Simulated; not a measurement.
# Electron bands of GeS

A single layer of GeS with a rectangular cell, 2.6 Å from its lowest to its highest nuclei, with a = 4.517 Å and b = 3.642 Å in the plane. These bands were computed with PBE (a plane-wave cutoff of 420 eV and 6 × 7 × 1 k-points). Dots are the computed points. Zero is the top of the valence band.

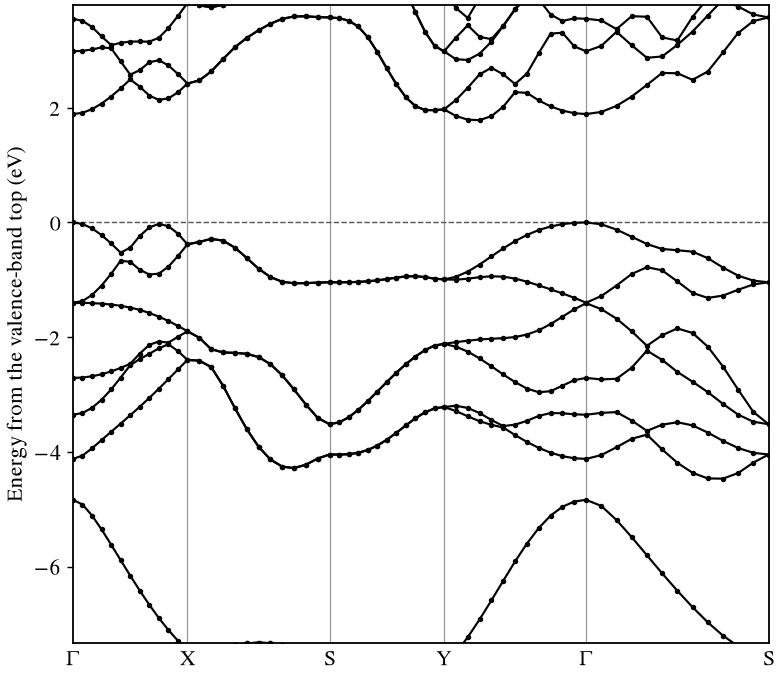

**Where on the path does the valence band peak?** At Γ.

**Where is the bottom of the conduction band?** Between Y and Γ (about 25 % of the way from Y).

**Is the gap on this path direct, and how large is it?** Indirect, 1.78 eV; the smallest vertical gap is 1.89 eV.

PBE as a rule gives too small a gap, so the measured one is probably larger. Spin–orbit coupling isn't included.

Run time: 5.5 s on 4 threads of Intel Xeon Platinum 8488C (Sapphire Rapids), shared host (SCF and bands, PBE, GeS, 4 atoms, k-mesh 6×7×1, cutoff 420 eV).
